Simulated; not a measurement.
## Single-point calculation, with input and output: Si2H6O

- system: Si2H6O
- method: RKS B3LYP-D4/def2-TZVPP

The geometry comes from this level: PBE0-D4/def2-TZVP.

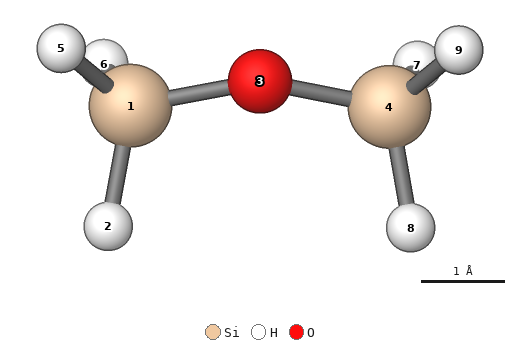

Fig. 1: The input geometry (ball-and-stick view, seen at a tilt; atoms are numbered from 1 in the order of the input). Bond lengths as drawn: H–Si 1.48 to 1.49 Å and O–Si 1.63 Å.

**Input file**
```yaml
crystal:
  periodic: [false, false, false]
  atoms:
    - {symbol: Si, position_ang: [0.063572, 0.473885, 0.192424]}
    - {symbol: H, position_ang: [1.040413, -0.129242, -0.752194]}
    - {symbol: O, position_ang: [-1.461823, 0.108941, -0.264800]}
    - {symbol: Si, position_ang: [-2.541029, -1.054861, -0.652049]}
    - {symbol: H, position_ang: [0.210005, 1.949246, 0.186261]}
    - {symbol: H, position_ang: [0.327433, -0.047706, 1.559028]}
    - {symbol: H, position_ang: [-2.827088, -1.903593, 0.534177]}
    - {symbol: H, position_ang: [-2.002643, -1.911770, -1.741140]}
    - {symbol: H, position_ang: [-3.790008, -0.397653, -1.106248]}
basis:
  gaussian: {orbitals: def2-TZVPP}
hamiltonian: {xc: {name: B3LYP}, dispersion: d4}
```

Hardware: 8 threads of Arm Neoverse V2, 23 GiB of memory available, shared host.

Command:
```bash
dft run in.yaml --threads 8 --pin off --events-out ev --progress --plain --max-ram 19148MiB
```

**Output**
```
Functional definition: B3LYP
  name "B3LYP"
  cite "Stephens, Devlin, Chabalowski & Frisch, J. Phys. Chem. 98, 11623 (1994) doi:10.1021/j100096a001"
  cite "Becke, Phys. Rev. A 38, 3098 (1988) doi:10.1103/PhysRevA.38.3098"
  cite "Lee, Yang & Parr, Phys. Rev. B 37, 785 (1988) doi:10.1103/PhysRevB.37.785"
  cite "Vosko, Wilk & Nusair, Can. J. Phys. 58, 1200 (1980) doi:10.1139/p80-159"
  parameter a0 = 0.2
  parameter ax = 0.72
  parameter ac = 0.81
  exchange = (1 - a0 - ax)*slater_x + ax*b88_x + a0*exact_x
  correlation = (1 - ac)*vwn_rpa_c + ac*lyp_c
1087 factors; their error is unknown
mean field evaluation 1: about -17899.7645 eV, gradient 5.7e1 eV
mean field evaluation 2: about -17885.1307 eV, gradient 1.0e2 eV
mean field evaluation 4: about -17904.8586 eV, gradient 1.2e0 eV
mean field evaluation 8: about -17904.8824 eV, gradient 1.7e-1 eV
mean field -17904.88239601 eV, -657.9922916883 hartree, gradient 1.9e-5 eV, S^2 0.000000; 0 other end points of the search recorded, 0 dependent functions left out
reference -17904.88267438 eV, -657.9923019182 hartree; 21, 21 occupied and 178, 178 virtual orbitals, 1087 factors
Total energy: -17905.14165040 eV, -658.0018191111 hartree
```

**Results in brief**

| quantity | value |
| --- | --- |
| outcome | converged |
| total energy | −17905.1417 eV |
| mean-field energy | −17904.8827 eV |
| dispersion energy | −0.2590 eV |
| SCF solution under orbital rotations | stable |
| wall time | 0.85 s (CPU time 5.2 s) |
| peak memory | 0.56 GiB |
